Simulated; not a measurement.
# CHGa2 (quartet): correlated methods under varied settings at a displaced geometry (v2)

What do other methods and options give for CHGa2 (quartet) at this geometry, and how long do they take?

Computed with an electronic-structure code, Gaussian basis. Level: the settings change from run to run.

22 further runs of the same task are left out: 1 for a known fault of the program, 10 that didn't finish, 11 set aside as unsound or not needed. Runs told in other sessions of the task aren't counted.

## 1. What is computed

The geometry is a PBE0/def2-TZVP stationary point (not a proven minimum) with its atoms shifted at random (size 0.100 Å). No spin-orbit coupling is included. The filled d shell of Ga may be among the frozen orbitals whatever the setting's name suggests.

4 atoms, charge 0, spin multiplicity 4.

Atoms are counted from 1 here; the program's logs count them from 0.

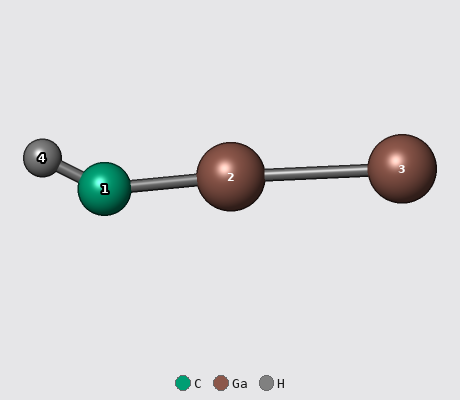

The geometry (carbon teal, gallium brown, hydrogen grey); atoms are numbered from 1 in the order of the file.

## 2. BCCD on UHF/cc-pVDZ

File in.yaml:

```yaml
crystal:
  periodic: [false, false, false]
  atoms:
    - {symbol: C, position_ang: [0.064598, -0.165704, 1.405871]}
    - {symbol: Ga, position_ang: [-0.100338, -0.091023, -0.545053]}
    - {symbol: Ga, position_ang: [-0.023693, -0.105791, -3.196926]}
    - {symbol: H, position_ang: [0.059433, 0.362518, 2.336108]}
basis:
  gaussian: {orbitals: cc-pVDZ}
magnetization: {spin_polarized: true, initial_magnetization: 3}
hamiltonian: {pseudopotentials: {relativity: none}}
correlation: {method: bccd, electrons: outside_noble_gas}
accuracy: high
```

Run with:

```sh
> dft run in.yaml --threads 1 --pin off --events-out ev --progress --plain --max-ram 2393MiB
```

The program printed:

```text
Functional definition: HF
  name "HF"
  cite "Fock, Z. Phys. 61, 126 (1930) doi:10.1007/BF01340294"
  parent pbe
  exchange = exact_x
  correlation = 0
1477 factors; integrals over basis functions are off by at most 4.4e-9 eV
mean field evaluation 1: about -105707.1235 eV, gradient 1.4e1 eV
mean field evaluation 2: about -105707.1312 eV, gradient 1.4e1 eV
mean field evaluation 4: about -105709.6279 eV, gradient 2.8e0 eV
mean field evaluation 8: about -105709.9674 eV, gradient 2.6e-1 eV
mean field evaluation 16: about -105709.9781 eV, gradient 2.2e-3 eV
mean field evaluation 32: about -105709.6190 eV, gradient 2.8e0 eV
mean field evaluation 64: about -105709.9781 eV, gradient 5.0e-4 eV
mean field evaluation 96: about -105709.8591 eV, gradient 9.9e-1 eV
mean field evaluation 128: about -105709.9662 eV, gradient 5.3e-2 eV
mean field evaluation 160: about -105709.9655 eV, gradient 5.0e-3 eV
mean field evaluation 192: about -105708.5028 eV, gradient 6.8e-1 eV
mean field evaluation 224: about -105708.4466 eV, gradient 8.1e-1 eV
mean field evaluation 256: about -105708.2358 eV, gradient 3.7e-1 eV
mean field evaluation 288: about -105708.2402 eV, gradient 6.1e-2 eV
mean field evaluation 320: about -105708.2487 eV, gradient 5.0e-2 eV
mean field evaluation 352: about -105708.2634 eV, gradient 1.5e-2 eV
mean field evaluation 384: about -105707.7474 eV, gradient 5.1e-1 eV
mean field evaluation 416: about -105707.3411 eV, gradient 5.7e-2 eV
mean field evaluation 448: about -105709.9655 eV, gradient 2.5e-4 eV
mean field -105709.97813981 eV, -3884.7700438415 hartree, gradient 6.6e-8 eV, S^2 3.802137; 16 other end points of the search recorded, 0 dependent functions left out
determinant -105709.97813981 eV, -3884.7700438415 hartree, with singles and doubles -105715.66611036 eV, -3884.9790729037 hartree
determinant -105709.96547897 eV, -3884.7695785639 hartree, with singles and doubles -105715.62432702 eV, -3884.9775373942 hartree
determinant -105708.55783079 eV, -3884.7178484475 hartree, with singles and doubles -105714.18408739 eV, -3884.9246095641 hartree
determinant -105708.26340927 eV, -3884.7070286562 hartree, with singles and doubles -105713.91572590 eV, -3884.9147474611 hartree
determinant -105708.01371504 eV, -3884.6978525626 hartree, with singles and doubles -105713.55425378 eV, -3884.9014636058 hartree
determinant -105707.74712517 eV, -3884.6880555657 hartree, with singles and doubles -105713.30265587 eV, -3884.8922175532 hartree
determinant -105707.34726901 eV, -3884.6733611226 hartree, with singles and doubles -105713.27510973 eV, -3884.8912052512 hartree
determinant -105709.97813981 eV, -3884.7700438415 hartree, with singles and doubles -105715.67027786 eV, -3884.9792260562 hartree
determinant -105709.96547897 eV, -3884.7695785639 hartree, with singles and doubles -105715.62798893 eV, -3884.9776719670 hartree
29 core orbitals not correlated: weight in the atoms' cores, before any rotation towards them, 0.994 or more for the frozen orbitals, at most 0.006 for the correlated occupied ones
reference -105709.97813981 eV, -3884.7700438415 hartree; 7, 4 occupied and 37, 40 virtual orbitals, 1477 factors
second order -4.54471146 eV of doubles, -0.00000000 eV of singles
cycle   1  -5.68733865 eV  change    4.8e-3 eV  update   1.0e-2
cycle   2  -5.68395443 eV  change    3.4e-3 eV  update   3.3e-3
cycle   3  -5.68132476 eV  change    2.6e-3 eV  update   2.1e-3
cycle   4  -5.68112195 eV  change    2.0e-4 eV  update   1.3e-3
cycle   5  -5.68158932 eV  change   -4.7e-4 eV  update   7.7e-4
cycle   6  -5.68162579 eV  change   -3.6e-5 eV  update   4.6e-4
cycle   7  -5.68164679 eV  change   -2.1e-5 eV  update   3.0e-4
cycle   8  -5.68166295 eV  change   -1.6e-5 eV  update   2.1e-4
cycle   9  -5.68163411 eV  change    2.9e-5 eV  update   1.6e-4
cycle  10  -5.68161478 eV  change    1.9e-5 eV  update   1.5e-4
cycle  11  -5.68160988 eV  change    4.9e-6 eV  update   1.4e-4
cycle  12  -5.68160559 eV  change    4.3e-6 eV  update   1.4e-4
cycle  13  -5.68161247 eV  change   -6.9e-6 eV  update   1.3e-4
cycle  14  -5.68162520 eV  change   -1.3e-5 eV  update   1.3e-4
cycle  15  -5.68169860 eV  change   -7.3e-5 eV  update   1.3e-4
cycle  16  -5.68168546 eV  change    1.3e-5 eV  update   1.0e-4
cycle  17  -5.68160141 eV  change    8.4e-5 eV  update   7.6e-5
cycle  18  -5.68161196 eV  change   -1.1e-5 eV  update   4.3e-5
cycle  19  -5.68161377 eV  change   -1.8e-6 eV  update   2.6e-5
cycle  20  -5.68160411 eV  change    9.7e-6 eV  update   1.8e-5
cycle  21  -5.68161240 eV  change   -8.3e-6 eV  update   1.1e-5
cycle  22  -5.68161661 eV  change   -4.2e-6 eV  update   6.5e-6
cycle  23  -5.68161083 eV  change    5.8e-6 eV  update   3.7e-6
cycle  24  -5.68161087 eV  change   -4.3e-8 eV  update   1.9e-6
cycle  25  -5.68161170 eV  change   -8.3e-7 eV  update   8.3e-7
cycle  26  -5.68161161 eV  change    9.4e-8 eV  update   5.2e-7
cycle  27  -5.68161151 eV  change    9.8e-8 eV  update   3.6e-7
cycle  28  -5.68161149 eV  change    2.5e-8 eV  update   2.1e-7
cycle  29  -5.68161152 eV  change   -4.0e-8 eV  update   1.3e-7
cycle  30  -5.68161156 eV  change   -3.4e-8 eV  update   8.6e-8
cycle  31  -5.68161155 eV  change    8.8e-9 eV  update   5.7e-8
cycle  32  -5.68161154 eV  change    1.0e-8 eV  update   3.7e-8
cycle  33  -5.68161153 eV  change    5.8e-9 eV  update   2.7e-8
cycle  34  -5.68161154 eV  change   -4.7e-9 eV  update   1.6e-8
cycle  35  -5.68161154 eV  change  -9.5e-10 eV  update   1.1e-8
cycle  36  -5.68161154 eV  change    1.1e-9 eV  update   8.4e-9
cycle  37  -5.68161154 eV  change   8.7e-10 eV  update   6.2e-9
cycle  38  -5.68161154 eV  change  -3.6e-10 eV  update   3.7e-9
cycle  39  -5.68161154 eV  change   -1.3e-9 eV  update   2.3e-9
cycle  40  -5.68161154 eV  change  -1.3e-10 eV  update   1.5e-9
cycle  41  -5.68161154 eV  change   1.4e-10 eV  update   1.2e-9
Total energy: -105715.65975135 eV, -3884.9788392144 hartree
```

Wall time 3.4 min (1 thread of Arm Neoverse N1, shared host); peak memory 0.35 GiB.

From the report: ⟨S²⟩ of the determinant 3.802 (pure quartet: 3.75); correlation -5.6816 eV; largest double amplitude 0.06.

## 3. MP2 on UHF/STO-3G

Edit in.yaml of step 2 so:

```diff
@@ -8,6 +8,6 @@
 basis:
-  gaussian: {orbitals: cc-pVDZ}
+  gaussian: {orbitals: STO-3G}
 magnetization: {spin_polarized: true, initial_magnetization: 3}
 hamiltonian: {pseudopotentials: {relativity: none}}
-correlation: {method: bccd, electrons: outside_noble_gas}
-accuracy: high
+correlation: {method: mp2, electrons: outside_noble_gas}
+output: {forces: true}
```

Same command.

The program printed:

```text
Functional definition: HF
  name "HF"
  cite "Fock, Z. Phys. 61, 126 (1930) doi:10.1007/BF01340294"
  parent pbe
  exchange = exact_x
  correlation = 0
426 factors; integrals over basis functions are off by at most 3.1e-5 eV
mean field evaluation 1: about -104476.0627 eV, gradient 8.0e0 eV
mean field evaluation 2: about -104476.0815 eV, gradient 8.0e0 eV
mean field evaluation 4: about -104477.9566 eV, gradient 2.7e0 eV
mean field evaluation 8: about -104478.5808 eV, gradient 1.8e0 eV
mean field evaluation 16: about -104486.3994 eV, gradient 4.5e-1 eV
mean field evaluation 32: about -104486.5271 eV, gradient 7.4e-3 eV
mean field evaluation 64: about -104486.0722 eV, gradient 2.4e-1 eV
mean field evaluation 96: about -104486.5007 eV, gradient 4.3e-2 eV
mean field evaluation 128: about -104486.5269 eV, gradient 1.0e-2 eV
mean field evaluation 160: about -104486.5267 eV, gradient 2.7e-2 eV
mean field evaluation 192: about -104486.7974 eV, gradient 3.0e-1 eV
mean field evaluation 224: about -104488.1428 eV, gradient 2.2e-10 eV
mean field evaluation 256: about -104487.7064 eV, gradient 1.2e-1 eV
mean field evaluation 288: about -104485.4462 eV, gradient 6.8e0 eV
mean field evaluation 320: about -104487.6925 eV, gradient 2.8e-1 eV
mean field evaluation 352: about -104487.3657 eV, gradient 7.0e-3 eV
mean field evaluation 384: about -104488.1422 eV, gradient 3.0e-2 eV
mean field evaluation 416: about -104488.1427 eV, gradient 6.1e-3 eV
mean field evaluation 448: about -104488.1420 eV, gradient 2.2e-2 eV
mean field -104488.14279266 eV, -3839.8684230233 hartree, gradient 2.2e-10 eV, S^2 5.411970; 22 other end points of the search recorded, 0 dependent functions left out
29 core orbitals not correlated, not the lowest: weight in the atoms' cores, before any rotation towards them, 0.005 or more for the frozen orbitals, at most 0.518 for the correlated occupied ones
reference -104488.14279266 eV, -3839.8684230233 hartree; 7, 4 occupied and 6, 9 virtual orbitals, 426 factors
second order -0.87829793 eV of doubles, -0.00000000 eV of singles
the calculation of the forces begins
Total energy: -104489.02109059 eV, -3839.9006998770 hartree
Atom 0 at     0.064598    -0.165704     1.405871 Å, force    -0.142707    -0.659075    -4.932334 eV/Å
Atom 1 at    -0.100338    -0.091023    -0.545053 Å, force     0.139465     0.077242     2.268052 eV/Å
Atom 2 at    -0.023693    -0.105791    -3.196926 Å, force     0.049395    -0.057038     1.858988 eV/Å
Atom 3 at     0.059433     0.362518     2.336108 Å, force    -0.046153     0.638871     0.805295 eV/Å
Dipole moment:     0.042265    -0.040859    -0.107213 e Å
```

Run time: 77 s. Hardware: 1 thread of Arm Neoverse N1, shared host.

From the report: ⟨S²⟩ of the determinant 5.412 (pure quartet: 3.75). The determinant of MP2 (⟨S²⟩ 5.41) is far from a pure spin state, so its energy mixes those of several spin states; that is harmless only where they are near-degenerate.

[end of part 1 of 2]
